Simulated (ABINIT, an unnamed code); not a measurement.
# Quasiparticle gap of BiTeI (P3m1) in ABINIT, part 3 of 3

How does a plane-wave GW calculation on BiTeI (P3m1) run from the first input to the gap?

ABINIT 10.8.3; LDA and many-body steps on it, plane waves. Known limits of the many-body steps: not at the basis limit; no spin-orbit coupling; coarse k mesh.

So far. Step 3 (Bands along the symmetry lines): The gap is 1.079 eV, −0.034 eV from the run before at this level. Step 4 (Empty states on the mesh, 3×3×2 mesh, 648 bands): On this mesh the gap is 1.113 eV.

## (5) Screening, 3×3×2 mesh, 590 bands, screening to 272.1 eV

The RPA dielectric matrix is built and inverted for each q.

This step: RPA screening on LDA, plane waves, norm-conserving pseudopotentials.

run.abi

```
acell 3*1.0 Angstrom
rprim 
  4.339000001720 -0.000000000399 0.000000000000
  -2.169500000514 3.757684228710 0.000000000000
  0.000000000000 0.000000000000 6.854000000000
ntypat 3
znucl 83 52 53
natom 3
typat 1 2 3
xred 
  -0.000000000000 -0.000000000000 0.921045105949
  0.666666666667 0.333333333333 0.674954292903
  0.333333333333 0.666666666667 0.223300591148
pp_dirpath "pseudos"
pseudos "Bi.upf, Te.upf, I.upf"
ecut 39
ngkpt 3 3 2
nshiftk 1
shiftk 0 0 0
kptopt 1
chksymbreak 0
istwfk *1
occopt 1
irdwfk 1
optdriver 3
nband 590
ecuteps 10
inclvkb 2
awtr 1
symchi 1
indata_prefix "in"
outdata_prefix "out"
tmpdata_prefix "tmp"
```

Command:

```sh
$ OMP_NUM_THREADS=1 mpirun -n 8 abinit run.abi > log
```

Numbers of over 12 decimals in the logs are rounded to 6 here.

The program printed:

```text
.Version 10.8.3 of ABINIT. v10.8.2 released Aug 2026.

 Symmetries : space group P3 m 1 (#156); Bravais hP (primitive hexag.)
[... echo of the input left out ...]
== DATASET  1 ==================================================================
-   mpi_nproc: 8, omp_nthreads: 1 (-1 if OMP is not activated)

--- !DatasetInfo
iteration_state: {dtset: 1, }
dimensions: {natom: 3, nkpt: 6, mband: 590, nsppol: 1, nspinor: 1, nspden: 1, mpw: 8832, }
cutoff_energies: {ecut:  39.0, pawecutdg:  -1.0, }
electrons: {nelect:   6.40000000E+01, charge:   0.00000000E+00, occopt:   1.00000000E+00, tsmear:   1.00000000E-02, }

 SCREENING: Calculation of the susceptibility and dielectric matrices

 Based on a program developped by R.W. Godby, V. Olevano, G. Onida, and L. Reining.
 Incorporated in ABINIT by V. Olevano, G.-M. Rignanese, and M. Torrent.
.Using double precision arithmetic ; gwpc =  8

[... cell and pseudopotentials left out ...]
--------------------------------------------------------------------------------

 ==== K-mesh for the wavefunctions ====
 Number of points in the irreducible wedge :     6
[... list of points left out ...]
 Together with  6 symmetry operations and time-reversal symmetry
 yields    18 points in the full Brillouin Zone.

 ==== Q-mesh for the screening function ====
 Number of points in the irreducible wedge :     6
[... list of points left out ...]
 Together with  6 symmetry operations and time-reversal symmetry
 yields    18 points in the full Brillouin Zone.

 setmesh: FFT mesh size selected  =    32x   32x   60
          total number of points  =        61440

 vcoul_init : cutoff-mode = AUXILIARY_FUNCTION
 q-points for optical limit:   1
     1)      0.000010    0.000020    0.000030

- screening: taking advantage of time-reversal symmetry
- Maximum band index for partially occupied states nbvw = 32
- Remaining bands to be divided among processors   nbcw = 558
- Number of bands treated by each node ~69

 Number of electrons calculated from density =   64.0000; Expected =   64.0000
 average of density, n =  0.084865
 r_s =    1.4117
 omega_plasma =   28.1009 [eV]

 calculating chi0 at frequencies [eV] :
  1    0.000000E+00    0.000000E+00
  2    0.000000E+00    2.810090E+01

--------------------------------------------------------------------------------
  q-point number  1        q = ( 0.000000, 0.000000, 0.000000) [r.l.u.]
--------------------------------------------------------------------------------
[... chi0 elements left out ...]
 For q-point:  0.000010 0.000020 0.000030
  dielectric constant =  15.6840
  dielectric constant without local fields =  18.9137

  Average fulfillment of the sum rule on Im[epsilon] for q-point    1 :    102.89  [%]
[... wings left out ...]
  q-point number  2        q = ( 0.333333, 0.000000, 0.000000) [r.l.u.]
--------------------------------------------------------------------------------
[... chi0 elements left out ...]
  Average fulfillment of the sum rule on Im[epsilon] for q-point    2 :    106.84  [%]

 [... 4 further q-points ...]
```

Numbers from this step:

- ε∞ with local fields, on this mesh, along the program's q direction: 15.68
- the same without local fields: 18.91
- plasma frequency: 28.10 eV
- plane waves in the screening matrix: 1117

Local fields lower ε∞ by 17 %. On a Γ-centred mesh this coarse the value itself is usually too large, while a short band sum pulls it down.

## (6) Self-energy, 3×3×2 mesh, 590 bands, screening to 272.1 eV

The self-energy is evaluated for the states that the input lists, and the levels follow from it, in one-shot runs by the linearised quasiparticle equation.

This step: G0W0 on LDA, plane waves, norm-conserving pseudopotentials.

Edit run.abi of step 5 so:

```diff
@@ -24,8 +24,17 @@
 irdwfk 1
-optdriver 3
+optdriver 4
 nband 590
+gwcalctyp 0
+ecutsigx 39
+symsigma 1
+nkptgw 2
+kptgw 
+  0.0000000000 0.0000000000 0.5000000000
+  0.0000000000 0.0000000000 0.0000000000
+bdgw 
+  30 35
+  30 35
 ecuteps 10
-inclvkb 2
-awtr 1
-symchi 1
+irdscr 1
+ppmodel 1
 indata_prefix "in"
```

The program printed:

```text
.Version 10.8.3 of ABINIT. v10.8.2 released Aug 2026.

 Symmetries : space group P3 m 1 (#156); Bravais hP (primitive hexag.)
[... echo of the input left out ...]
== DATASET  1 ==================================================================
-   mpi_nproc: 8, omp_nthreads: 1 (-1 if OMP is not activated)

--- !DatasetInfo
iteration_state: {dtset: 1, }
dimensions: {natom: 3, nkpt: 6, mband: 590, nsppol: 1, nspinor: 1, nspden: 1, mpw: 8832, }
cutoff_energies: {ecut:  39.0, pawecutdg:  -1.0, }
electrons: {nelect:   6.40000000E+01, charge:   0.00000000E+00, occopt:   1.00000000E+00, tsmear:   1.00000000E-02, }

 SIGMA: Calculation of the GW corrections

 Based on a program developped by R.W. Godby, V. Olevano, G. Onida, and L. Reining.
 Incorporated in ABINIT by V. Olevano, G.-M. Rignanese, and M. Torrent.
.Using double precision arithmetic ; gwpc =  8

[... cell and pseudopotentials left out ...]
--------------------------------------------------------------------------------

 ==== K-mesh for the wavefunctions ====
 Number of points in the irreducible wedge :     6
[... list of points left out ...]
 Together with  6 symmetry operations and time-reversal symmetry
 yields    18 points in the full Brillouin Zone.

 ==== Q-mesh for screening function ====
 Number of points in the irreducible wedge :     6
[... list of points left out ...]
 Together with  6 symmetry operations and time-reversal symmetry
 yields    18 points in the full Brillouin Zone.

 vcoul_init : cutoff-mode = AUXILIARY_FUNCTION
 q-points for optical limit:   1
     1)      0.000010    0.000020    0.000030
 setmesh: FFT mesh size selected  =    40x   40x   75
          total number of points  =       120000

 Number of electrons calculated from density =   64.0000; Expected =   64.0000
 average of density, n =  0.084865
 r_s =    1.4117
 omega_plasma =   28.1009 [eV]

 === KS Band Gaps ===
  >>>> For spin  1
   Minimum direct gap =   1.1126 [eV], located at k-point      :   0.0000  0.0000  0.5000
   Fundamental gap    =   1.1126 [eV], Top of valence bands at :   0.0000  0.0000  0.5000
                                       Bottom of conduction at :   0.0000  0.0000  0.5000
 SIGMA fundamental parameters:
 PLASMON POLE MODEL  1
 number of plane-waves for SigmaX                 8785
 number of plane-waves for SigmaC and W           1117
 number of plane-waves for wavefunctions          8785
 number of bands                                   590
 number of independent spin polarizations            1
 number of spinorial components                      1
 number of k-points in IBZ                           6
 number of q-points in IBZ                           6
 number of symmetry operations                       6
 number of k-points in BZ                           18
 number of q-points in BZ                           18
 number of frequencies for dSigma/dE                 9
 frequency step for dSigma/dE [eV]                0.25
 number of omega for Sigma on real axis              0
 max omega for Sigma on real axis  [eV]           0.00
 zcut for avoiding poles [eV]                     0.10

 EPSILON^-1 parameters (SCR file):
 dimension of the eps^-1 matrix on file           1117
 dimension of the eps^-1 matrix used              1117
 number of plane-waves for wavefunctions          8785
 number of bands                                   590
 number of q-points in IBZ                           6
 number of frequencies                               2
 number of real frequencies                          1
 number of imag frequencies                          1

 matrix elements of self-energy operator (all in [eV])

 Perturbative Calculation

--- !SelfEnergy_ee
iteration_state: {dtset: 1, }
kpoint     : [   0.000,    0.000,    0.500, ]
spin       : 1
KS_gap     :    1.113
QP_gap     :    1.616
Delta_QP_KS:    0.503
data: !SigmaeeData |
     Band     E0 <VxcDFT>   SigX SigC(E0)      Z dSigC/dE  Sig(E)    E-E0       E
       30   4.036 -13.201 -15.295   1.249   0.788  -0.269 -13.867  -0.666   3.369
       31   4.036 -13.201 -15.295   1.249   0.788  -0.269 -13.867  -0.666   3.369
       32   4.650 -13.117 -14.061   0.499   0.793  -0.261 -13.470  -0.353   4.297
       33   5.763 -11.988  -8.336  -3.465   0.803  -0.245 -11.838   0.150   5.913
       34   6.473 -12.278  -8.579  -3.444   0.798  -0.253 -12.074   0.204   6.677
       35   6.473 -12.278  -8.579  -3.444   0.798  -0.253 -12.074   0.204   6.677

--- !SelfEnergy_ee
iteration_state: {dtset: 1, }
kpoint     : [   0.000,    0.000,    0.000, ]
spin       : 1
KS_gap     :    2.320
QP_gap     :    2.795
Delta_QP_KS:    0.475
data: !SigmaeeData |
     Band     E0 <VxcDFT>   SigX SigC(E0)      Z dSigC/dE  Sig(E)    E-E0       E
       30   3.813 -13.053 -15.018   1.223   0.787  -0.271 -13.637  -0.584   3.228
       31   3.813 -13.053 -15.018   1.223   0.787  -0.271 -13.637  -0.584   3.228
       32   3.891 -12.816 -14.116   0.837   0.790  -0.266 -13.182  -0.365   3.526
       33   6.211 -11.991  -8.406  -3.448   0.798  -0.253 -11.882   0.109   6.321
       34   6.761 -12.608  -8.877  -3.503   0.796  -0.256 -12.426   0.182   6.943
       35   6.761 -12.608  -8.877  -3.503   0.796  -0.256 -12.426   0.182   6.943

== END DATASET(S) ==============================================================
================================================================================

 -outvars: echo values of variables after computation  --------
           etotal      0.0000000000E+00
            nband         590
             nkpt           6
          spgroup         156
 [... the other variables as echoed above ...]

 Calculation completed.
```

This step gave:

* G0W0 gap on the points computed: 1.616 eV
* starting gap on the mesh: 1.113 eV
* k of the valence top: 0, 0, 0.5
* k of the conduction bottom: 0, 0, 0.5
* Z at the valence top: 0.793
* Z at the conduction bottom: 0.803
* least direct G0W0 gap on the computed points: 1.616 eV

The gap on the mesh goes from 1.11 eV to 1.62 eV, a correction of +0.50 eV.

Limits: finite bands, cutoff and mesh; no spin-orbit coupling; coarse k mesh. v1 is the top filled band, c1 the lowest empty one. The levels before and after the correction (eV, zero at the valence-band top of each column):

```
           conduction bottom  valence top
Kohn-Sham               1.11         0.00
     G0W0               1.62         0.00
```

```csv
,level,energy (eV)
Kohn-Sham,(0 0 0.5) v3-v2,-0.614
Kohn-Sham,(0 0 0.5) v1,0.000
Kohn-Sham,(0 0 0.5) c1,1.113
Kohn-Sham,(0 0 0.5) c2-c3,1.823
G0W0,(0 0 0.5) v3-v2,-0.928
G0W0,(0 0 0.5) v1,0.000
G0W0,(0 0 0.5) c1,1.616
G0W0,(0 0 0.5) c2-c3,2.380
```

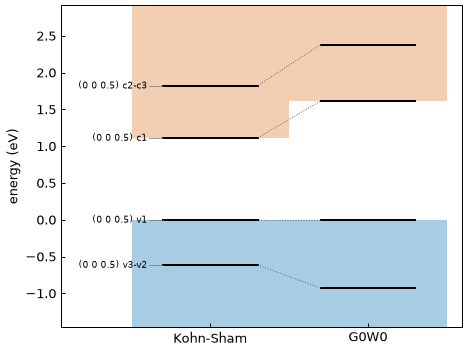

Levels before and after the correction. Shaded: valence and conduction bands.

## (8) What came out

```json
{
  "LDA gap": "1.08 eV, indirect (only 34 meV under the direct gap)",
  "G0W0 gap on the mesh": "1.62 eV",
  "G0W0 gap over the zone (rigid shift)": "1.58 eV",
  "GW settings": "3×3×2 mesh, 590 bands, screening to 272.1 eV, Godby-Needs plasmon pole",
  "known limits": "not at the basis limit; no spin-orbit coupling; coarse k mesh"
}
```

What this shows: G0W0 moves the gap on the mesh from 1.11 eV to 1.62 eV (+0.50 eV), with Z of 0.79 and 0.80 at the edges. The mesh misses the band edges by 0.03 eV in all; a rigid shift gives 1.58 eV for the zone. Local fields lower the RPA ε∞ on this mesh from 18.91 to 15.68; a Γ-centred mesh this coarse tends to raise both, most where the direct gap is narrow, while a short band sum lowers them. Only 2 of the mesh's irreducible points were corrected, so a valley elsewhere could overtake. The dearest step here is «screening». Against experiment, by G0W0@LDA: the gap of 1.58 eV lies +1.20 eV from the measured 0.38 eV (optical, 2012). An exciton line or allowed optical edge lies below the quasiparticle gap by the binding energy; a forbidden edge can push the onset above it. The calculation has static nuclei and no excitons; a measured gap holds zero-point and thermal motion, which mostly lowers it. A miss this large is more than these effects usually give: tightly bound excitons can cover part of it, absorption edges can read low, one-shot GW can overshoot, and the runs shown don't tell these apart. Bands and cutoff are finite, so the gap is not at the basis limit. The miss can reach some tenths of an eV and take either sign; the mesh is an error of its own. In the G0W0 run levels were corrected at 2 k points alone, so a gap called «on the mesh» is the least over those, and an edge elsewhere would be missed. The 3×3×2 mesh is coarse for this cell, which bears on the long-range parts of exchange and screening. Where an edge is built on 6p states of lead, bismuth or thallium, scalar-relativistic gaps usually stand too wide, by a few tenths to over one eV. The many-body steps are scalar-relativistic: spin-orbit coupling is not in them.

[Paths, hosts, dates, memory and timing lines, banners, echoed tables and standing remarks are left out of the program output.]

[Logs are printed without paths, hosts, clocks, repeated set-up lines and the standing remarks that a program may print on its own settings, such as how far it seeks lower states.]

[Runs of the session that timed out or met a known fault of the program may be left out.]

[Hosts, paths, dates, database ids (printed as entryN), source tags and the programs' standing remarks are cut or masked in the printed files.]

[G0W0 gaps are taken among the corrected bands and points alone; a level outside them can change the order at an edge.]

[Where the unnamed code stands beside ABINIT at settings called matched, ABINIT's density can come from a denser mesh and the files from another edition; pairs whose starting gaps differed by over 0.03 eV were left out, so agreement reads better than it is.]
